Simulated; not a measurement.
**TiO2: single-point calculation**

- system: TiO2 (P4₂/mnm, 6 atoms in the cell)
- method: DFT PBEsol, scalar-relativistic, plane waves, PAW, spin-polarised

The structure derives from an entry of the Crystallography Open Database. Figures and captions count atoms from 1; the log counts them from 0 in places.

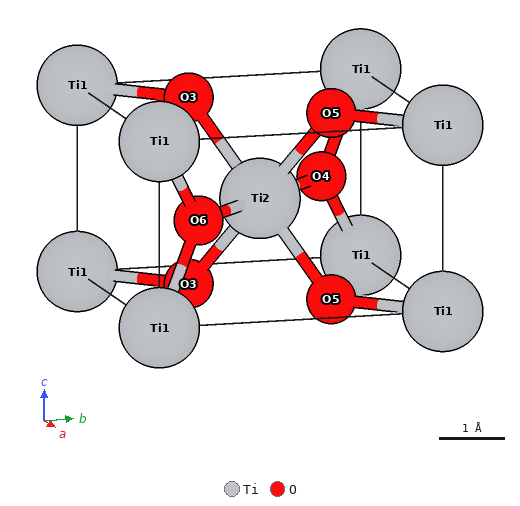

Fig. 1: The structure as given in the input (ball-and-stick view of the cell of the calculation, seen slightly off an axis; atoms are numbered from 1 in the order of the input). Near neighbours in the crystal (not all of them lie inside the picture): Ti has 6 O at 1.95 to 1.98 Å; O has 3 Ti at 1.95 to 1.98 Å.

## Results in brief

```json
{"quantity": "outcome", "value": "converged"}
{"quantity": "space group (tolerance 0.01 Å)", "value": "P4₂/mnm (136)"}
{"quantity": "electrons treated", "value": "48"}
{"quantity": "free energy", "value": "−7199.6028 eV"}
{"quantity": "Fermi energy", "value": "9.962 eV"}
{"quantity": "gap on the k-point mesh", "value": "1.86 eV"}
{"quantity": "net moment of the cell", "value": "0.00 μB"}
{"quantity": "integrated absolute moment", "value": "0.00 μB"}
{"quantity": "pressure", "value": "−1.69 GPa"}
{"quantity": "largest force (length of the vector)", "value": "0.031 eV/Å"}
{"quantity": "hardware", "value": "4 threads of Arm Neoverse V2, 24 GiB of memory available, shared host"}
{"quantity": "wall time", "value": "2.6 s (CPU time 9.5 s)"}
{"quantity": "peak memory", "value": "0.4 GiB"}
```

## Notes

Warnings of the run: some starting moments were not kept.

## Input
```yaml
crystal:
  lattice:
    - [4.5922, 0.0, 0.0]
    - [0.0, 4.5922, 0.0]
    - [0.0, 0.0, 2.9574]
  atoms:
    - { symbol: Ti, position: [0.0, 0.0, 0.0], spin: 1.0 }
    - { symbol: Ti, position: [0.5, 0.5, 0.5], spin: 1.0 }
    - { symbol: O, position: [0.30496, 0.30496, 0.0] }
    - { symbol: O, position: [0.19504, 0.80496, 0.5] }
    - { symbol: O, position: [0.69504, 0.69504, 0.0] }
    - { symbol: O, position: [0.80496, 0.19504, 0.5] }
basis:
  ecutwfc: 420
kpoints:
  mp_grid: { grid: [4, 4, 6] }
hamiltonian:
  xc: pbesol
scf:
  occupations: { method: gaussian, width: 0.1 }
  lower_state_search: "off"
output:
  forces: true
  stress: true
  eigenvalues: true
  populations: true
magnetization:
  spin_polarized: true
```

Launch command:
```bash
dft run input.yaml --threads 4 --pin off --max-ram 11264MiB --backend cpu --events-out ev --progress --plain --runs-dir out
```

## Log
```
Engine: dft, aarch64-unknown-linux-gnu
Pseudopotentials: kind: paw
Pseudopotential: Ti, paw, valence charge 12, recommended cutoff 420 eV (normal), Ti.paw
Pseudopotential: O, paw, valence charge 6, recommended cutoff 420 eV (normal), O.paw
Functional definition: PBEsol
  exchange = pbesol_x
  correlation = pbesol_c
Crystal: 6 atoms, lattice volume = 62.367 Å³
Basis set: ecut = 420 eV, 1217 PW (Γ), exchange–correlation on 64×64×40 points (8 copies of the dense FFT grid, shifted against one another)
Bands: 31, of which v1, the nominal top of the filled ones, is band 24 counted from 1 (23 counted from 0)
Symmetry: 16 space group operations
Space group: P42/mnm (ITA 136), of the structure as read, at distance tolerance 4.0e-5 Å
Magnetic group: BNS 136.495 (UNI 1155), of the structure as read, at distance tolerance 4.0e-5 Å
k-points: 24 of 96
Non-local potential: Ti, projectors of the file, l = 0: 3, l = 1: 2, l = 2: 3, l = 3: 1
Non-local potential: O, projectors of the file, l = 0: 2, l = 1: 2, l = 2: 1
PAW form: soft (Blöchl's): semilocal exchange-correlation on the pseudo side does not see the compensation charge
PAW frozen core: Ti, regenerated for the run's functional, and the local potential with it (the file was generated under x = pbe(κ = 0.804, μ = 0.2195149727645171), c = pbe(β = 0.06672455060314922))
PAW frozen core: O, regenerated for the run's functional, and the local potential with it (the file was generated under x = pbe(κ = 0.804, μ = 0.2195149727645171), c = pbe(β = 0.06672455060314922))
PAW one-centre angular grid: Ti, 590 points (default); XC on 64 Gauss nodes
PAW one-centre angular grid: O, 110 points (default); XC on 64 Gauss nodes
Initial density: superposition of atomic densities (chi_scale 0.1, normalization cell, long waves kept (reshape's long-wave potential 0.00 eV rms))
Starting moments: Σ|m| = 2 μB on 2 of 6 sites
Initial wavefunctions: pseudopotential atomic-orbital guess
Functional: x = pbesol(κ = 0.804, μ = 0.12345679012345678), c = pbesol(β = 0.046)
SCF iter   1: F=—  HF=-7199.414797 eV  |F-HF|=—  |Δ(HF+E_count)|=         —  Δρ=5.34e-2 (↑5.34e-2 ↓5.32e-2)  dr2=1.76e0  dr2_m=1.18e0  M=0.000 μB ∫|m|=0.457 μB  β_m=0.30  ethr=3.10e-3  ⟨swp⟩=5.1  Hψ=5929  notcnv=0
preconditioner: auto → Resta (q_TF=auto, 2.612 Å⁻¹)  ε∞=8.2  [insulator: Δε(μ)=1.578 eV  Ē_g=9.935 eV  σ=0.100 eV  W_gap=1.00  n_scr=18 (ndim 8)  ℏωp=26.6 eV  f_vac=0.000  D(μ)=0.00/eV (n_scr^D=0)  ε∞_Penn≈8.2]
spin=Collinear: Resta preconditioning applied to the charge; magnetization (m = ρ↑ − ρ↓) channel mixes plain (no charge-response kernel on spin).
SCF iter   2: F=—  HF=-7199.467024 eV  |F-HF|=—  |Δ(HF+E_count)|=   5.22e-2  Δρ=4.06e-2 (↑3.51e-2 ↓4.06e-2)  dr2=7.66e-1  dr2_m=6.08e-1  M=0.000 μB ∫|m|=0.395 μB  β_m=0.30  ethr=3.10e-3  ⟨swp⟩=2.0  Hψ=2150  notcnv=0  defer=58
SCF iter   3: F=—  HF=-7199.508362 eV  |F-HF|=—  |Δ(HF+E_count)|=   4.13e-2  Δρ=2.75e-2 (↑2.49e-2 ↓2.75e-2)  dr2=2.37e-1  dr2_m=3.27e-1  M=0.000 μB ∫|m|=0.311 μB  β_m=0.30  ethr=1.60e-3  ⟨swp⟩=2.0  Hψ=1692  notcnv=0  defer=58
SCF iter   4: F=—  HF=-7199.535626 eV  |F-HF|=—  |Δ(HF+E_count)|=   2.73e-2  Δρ=1.91e-2 (↑1.91e-2 ↓1.66e-2)  dr2=1.65e-2  dr2_m=1.76e-1  M=0.000 μB ∫|m|=0.246 μB  β_m=0.30  ethr=4.94e-4  ⟨swp⟩=2.0  Hψ=2254  notcnv=0  defer=58
SCF iter   5: F=—  HF=-7199.567308 eV  |F-HF|=—  |Δ(HF+E_count)|=   3.17e-2  Δρ=1.31e-2 (↑1.31e-2 ↓1.29e-2)  dr2=3.50e-3  dr2_m=9.54e-2  M=0.000 μB ∫|m|=0.199 μB  β_m=0.30  ethr=3.43e-5  ⟨swp⟩=2.2  Hψ=2720  notcnv=0  defer=56
SCF iter   6: F=—  HF=-7199.583999 eV  |F-HF|=—  |Δ(HF+E_count)|=   1.67e-2  Δρ=9.78e-3 (↑9.45e-3 ↓9.78e-3)  dr2=1.27e-3  dr2_m=5.23e-2  M=0.000 μB ∫|m|=0.160 μB  β_m=0.30  ethr=7.30e-6  ⟨swp⟩=2.5  Hψ=2410  notcnv=0  defer=56
SCF iter   7: F=—  HF=-7199.592389 eV  |F-HF|=—  |Δ(HF+E_count)|=   8.39e-3  Δρ=7.16e-3 (↑7.16e-3 ↓7.12e-3)  dr2=5.85e-5  dr2_m=2.91e-2  M=0.000 μB ∫|m|=0.129 μB  β_m=0.30  ethr=2.65e-6  ⟨swp⟩=2.0  Hψ=2338  notcnv=0  defer=56
SCF iter   8: F=—  HF=-7199.596766 eV  |F-HF|=—  |Δ(HF+E_count)|=   4.38e-3  Δρ=5.37e-3 (↑5.37e-3 ↓5.33e-3)  dr2=3.15e-5  dr2_m=1.63e-2  M=0.000 μB ∫|m|=0.104 μB  β_m=0.30  ethr=1.22e-7  ⟨swp⟩=2.0  Hψ=2619  notcnv=0  defer=56
Mixer restart at iter 8: flushing history
spin-set hold released at iteration 8 (site moments contracting): the magnetisation degrees of freedom join the quasi-Newton model from the next iteration; the mixer history was flushed
SCF iter   9: F=—  HF=-7199.599255 eV  |F-HF|=—  |Δ(HF+E_count)|=   2.49e-3  Δρ=4.05e-3 (↑4.05e-3 ↓4.02e-3)  dr2=1.88e-5  dr2_m=9.30e-3  M=0.000 μB ∫|m|=0.084 μB  β_m=0.65  ethr=6.57e-8  ⟨swp⟩=2.0  Hψ=2594  notcnv=0  defer=56
SCF iter  10: F=—  HF=-7199.602762 eV  |F-HF|=—  |Δ(HF+E_count)|=   3.51e-3  Δρ=4.74e-4 (↑4.74e-4 ↓4.68e-4)  dr2=7.69e-7  dr2_m=1.27e-4  M=0.000 μB ∫|m|=0.015 μB  β_m=0.82  ethr=3.92e-8  ⟨swp⟩=3.0  Hψ=3361  notcnv=0  defer=55
SCF iter  11: F=—  HF=-7199.602830 eV  |F-HF|=—  |Δ(HF+E_count)|=   6.81e-5  Δρ=1.21e-4 (↑1.11e-4 ↓1.21e-4)  dr2=1.93e-7  dr2_m=7.61e-6  M=0.000 μB ∫|m|=0.004 μB  β_m=0.91  ethr=1.60e-9  ⟨swp⟩=3.0  Hψ=3395  notcnv=0  defer=54
SCF iter  12: F=—  HF=-7199.602792 eV  |F-HF|=—  |Δ(HF+E_count)|=   3.82e-5  Δρ=1.94e-5 (↑1.94e-5 ↓1.38e-5)  dr2=5.91e-7  dr2_m=1.49e-8  M=0.000 μB ∫|m|=0.000 μB  β_m=0.77  ethr=2.08e-10  ⟨swp⟩=10.0  Hψ=7015  notcnv=0
iter 13 did not close the SCF: its close was put off for a magnetic moment that had not settled (scf_convergence_deferred on its scf_iter line)
SCF iter  13: F=-7199.602791 eV  HF=-7199.602792 eV  |F-HF|=4.81e-8  |Δ(HF+E_count)|=   9.09e-8  Δρ=7.38e-6 (↑5.11e-6 ↓7.38e-6)  dr2=6.84e-8  dr2_m=7.85e-9  M=0.000 μB ∫|m|=0.000 μB  β_m=0.77  ethr=2.08e-10  ⟨swp⟩=3.0  Hψ=5885  notcnv=0
iter 14 did not close the SCF: its close was put off for a magnetic moment that had not settled (scf_convergence_deferred on its scf_iter line)
SCF iter  14: F=-7199.602792 eV  HF=-7199.602792 eV  |F-HF|=1.62e-9  |Δ(HF+E_count)|=   2.83e-9  Δρ=1.49e-6 (↑1.16e-6 ↓1.49e-6)  dr2=3.68e-9  dr2_m=2.84e-10  M=0.000 μB ∫|m|=0.000 μB  β_m=0.88  ethr=1.43e-10  ⟨swp⟩=2.0  Hψ=4354  notcnv=0
SCF iter  15: F=-7199.602792 eV  HF=-7199.602792 eV  |F-HF|=3.37e-11  |Δ(HF+E_count)|=  5.68e-10  Δρ=1.85e-7 (↑1.79e-7 ↓1.85e-7)  dr2=1.34e-10  dr2_m=1.08e-12  M=0.000 μB ∫|m|=0.000 μB  ethr=7.67e-12  ⟨swp⟩=1.1  Hψ=3642  notcnv=0
WARN: the starting moments were not kept: the SCF closed with an absolute magnetisation of 5.1e-7 μB, where they sum to 2 μB in size (2 sites). That is at most 0.1 of that sum. Measured as dr2_m measures the in/out step, that magnetisation stands 3.5e-14 eV from none, at or under the dr2_threshold of 1.0e-7 eV: it is no larger than a step whose dr2_m would equal this threshold. The system may hold no moment; this SCF shows only that its start led to no more than that. To try another start: raise the starting moments (crystal.atoms[].spin, magnetization.per_species, magnetization.initial_magnetization, or on a non-collinear deck that types none of these the spinor_matrix: blocks that start its atoms; where the total moment is fixed, keep their sum and leave initial_magnetization as it is; typed ones take the place of any that the run laid by itself, positive ones on a crystal's lanthanoids without a Hubbard term where scf.initial_density.shell_occupations: [] is typed) or, if the notice of its spin-set hold's release reads "site moments contracting" or "site moments show no strong build", lengthen the hold (scf.mixing.spin_hold: { on: { confirm: 4 } }). Each may lead to a state that holds a moment. A second SCF, from the converged charge density, with the starting moments and any scf.initial_density.shell_occupations laid on it anew, would have followed, and was not run: the deck does not ask for one (magnetization.retry_lost_moments is false, the default). To let it run, set magnetization.retry_lost_moments: true and run the deck again, where that key's refused combinations let it; where memory then withholds it, that run's warning says so.
SCF 1 converged in 15 iterations: F = -7199.602792 eV  dr2 = 1.34e-10
  greatest PAW one-centre occupation: 0.999 electrons in one spin orbital (limit 2), on the Ti atom at site 1 (counted from 0), in its partial waves of l = 0
```

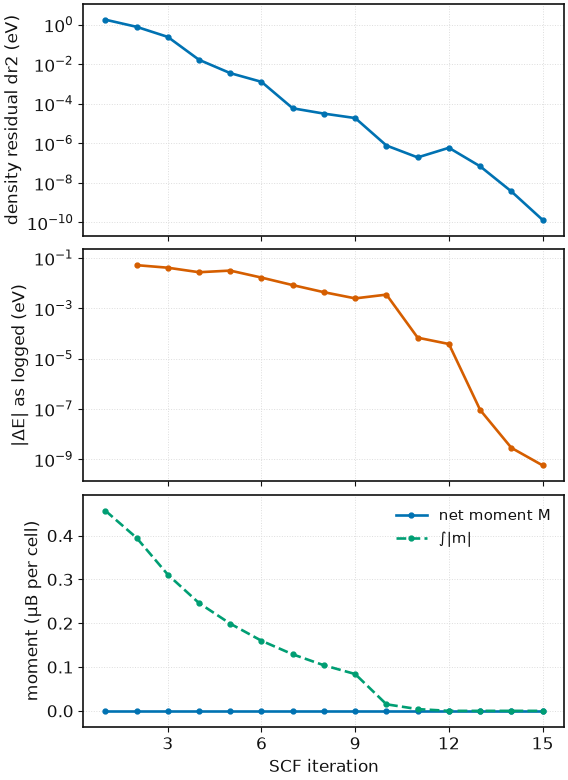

Fig. 2: Convergence of the self-consistent field: density residual dr2, size of the energy change and magnetic moment against the SCF iteration. The residual comes down, with one marked jump up, by a factor of about 3, at step 12. The net moment stays at 0.0 μB per cell, and ∫|m| falls to zero.

```
SCF converged after 15 iterations
Magnetization: 0.0000 μB (24.0000 up, 24.0000 down)
Absolute magnetization: 0.0000 μB (∫|ρ↑−ρ↓|, with the PAW one-centre terms)
Spin contamination: 0.0000 ħ² per cell (⟨S²⟩ above its minimum at these occupations)
Per-site moments (μB) at R_I (Å): [(-3.813516649590781e-8, 0.8031552954967859), (-3.813516654084727e-8, 0.8031552954967859), (-2.2690169630757964e-8, 0.803155295496786), (-2.269016963908685e-8, 0.8031552954967859), (-2.269016959427936e-8, 0.8031552954967859), (-2.2690169607944333e-8, 0.8031552954967859)]
Free energy (F): -7199.602792 eV
Harris-Foulkes:  -7199.602792 eV  (|F-HF|=3.37e-11)
Internal energy: -7199.602792 eV  (E = F + TS)
E sigma→0 (E₀):  -7199.602792 eV
Fermi energy:    9.961864 eV
--- Per-component energies (eV) ---
  E_band       = -393.277355
  E_kinetic    = 1243.220685
  E_local      = -3079.380618  (includes V_loc(G=0)·N_el)
  E_nonlocal   = 200.094526
  E_hartree    = 1168.472489
  E_xc         = -486.823451
  E_vxc        = -619.690940  (∫ρ·V_xc dr)
  E_paw        = -2648.521548  (= ΣΔE_a)
  E_vpaw       = -474.475644  (= ΣTr[D̂ρ^β])
  E_aug_tail   = 0.010031  (compensation charges beyond the density's cutoff)
  E_ewald      = -3597.094824
  E_core_change = 0.419920  (= ΣΔE_core)
  E_smearing   = -0.000000  (= −TS)
  E_closure    = 0.000000  (closes the sum)
  Σ components = -7199.602792   (vs F -7199.602792, Δ=0.00e0)
--- Forces (eV/Å), atoms counted from 1 ---
  atom   1  Ti     0.00000000    -0.00000000     0.00000000
  atom   2  Ti     0.00000000     0.00000000     0.00000000
  atom   3  O     -0.02213395    -0.02213395     0.00000000
  atom   4  O      0.02213395    -0.02213395     0.00000000
  atom   5  O      0.02213395     0.02213395     0.00000000
  atom   6  O     -0.02213395     0.02213395     0.00000000
  max |Σ_I F_I| component: 3.47e-18 eV/Å
--- Stress (GPa, compression-positive) ---
       -1.029311       0.000000       0.000000
        0.000000      -1.029311       0.000000
        0.000000       0.000000      -3.016463
  P = ⅓ Tr σ = -1.6917 GPa (-16.917 kbar)
--- Band table (eV; the first three rows and the last of 48) ---
  k-point 0 ↑: bands = ["-47.5640", "-47.5461", "-24.0011", "-24.0011", "-23.8296", "-23.8296", "-23.7932", "-23.7571", "-9.1228", "-7.9237", "-7.1573", "-7.1573", "3.1896", "3.6299", "4.0317", "5.1776", "5.1776", "6.4503", "6.4503", "7.0367", "8.3319", "8.5876", "8.5876", "9.0307", "10.8931", "11.1889", "11.4393", "11.5278", "11.5278", "13.4725", "13.6481"]
  k-point 1 ↑: bands = ["-47.5522", "-47.5368", "-23.9703", "-23.9703", "-23.9105", "-23.8808", "-23.8246", "-23.8246", "-8.8345", "-7.7643", "-7.2922", "-7.2922", "3.5860", "3.9270", "4.3528", "4.9402", "4.9402", "6.2776", "6.9324", "6.9324", "7.3209", "8.0568", "8.0568", "8.8679", "11.2857", "11.4179", "11.4713", "11.8676", "11.8676", "13.4213", "13.8547"]
  k-point 2 ↑: bands = ["-47.5279", "-47.5189", "-24.1370", "-24.1215", "-23.9021", "-23.9021", "-23.8204", "-23.8204", "-8.1750", "-7.5597", "-7.5597", "-7.5145", "4.4064", "4.4839", "4.9621", "4.9621", "5.2139", "5.2692", "5.9049", "6.9834", "6.9834", "7.4488", "7.4488", "8.0279", "11.3787", "11.7536", "12.1833", "12.4615", "12.4615", "12.8053", "14.3953"]
  k-point 23 ↓: bands = ["-47.5127", "-47.5127", "-24.2418", "-24.2418", "-23.8547", "-23.8547", "-23.8353", "-23.8353", "-7.7879", "-7.7879", "-7.4921", "-7.4921", "4.2327", "4.2327", "4.4113", "4.4113", "5.4817", "5.4817", "6.3018", "6.3018", "7.7356", "7.7356", "8.3559", "8.3559", "11.6203", "11.6203", "12.2497", "12.2497", "12.2518", "12.2518", "15.0008"]
--- Löwdin populations: 6 sites ---
  site symbol       q [e]    m [muB]
     0     Ti     10.6571    -0.0000
     1     Ti     10.6571    -0.0000
     2      O      6.6300     0.0000
     3      O      6.6300     0.0000
     4      O      6.6300     0.0000
     5      O      6.6300     0.0000
  spilling = 0.003453 (of n_electrons = 48.000000)
```

## File populations.tsv
```
# site	symbol	l	j	q_up	q_dn
# orbitals = lowdin
# n_electrons = 48.000000
# spilling = 0.003453
0	Ti	0_3S	-	0.963921	0.963921
0	Ti	0_4S	-	0.226081	0.226081
0	Ti	1_3P	-	2.994100	2.994100
0	Ti	2_3D	-	1.144461	1.144461
1	Ti	0_3S	-	0.963921	0.963921
1	Ti	0_4S	-	0.226081	0.226081
1	Ti	1_3P	-	2.994100	2.994100
1	Ti	2_3D	-	1.144461	1.144461
2	O	0_2S	-	0.876162	0.876162
2	O	1_2P	-	2.438836	2.438836
3	O	0_2S	-	0.876162	0.876162
3	O	1_2P	-	2.438836	2.438836
4	O	0_2S	-	0.876162	0.876162
4	O	1_2P	-	2.438836	2.438836
5	O	0_2S	-	0.876162	0.876162
5	O	1_2P	-	2.438836	2.438836
```

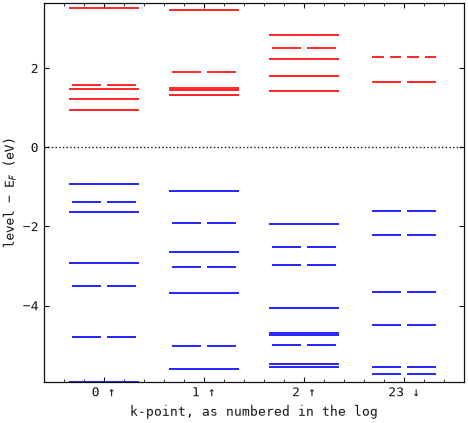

Fig. 3: Kohn–Sham levels near the Fermi level (dotted) at the few k-points that the log prints; levels within 0.02 eV of each other stand side by side. Among these points the highest filled and lowest empty levels are 1.86 eV apart, which is the gap on the mesh.
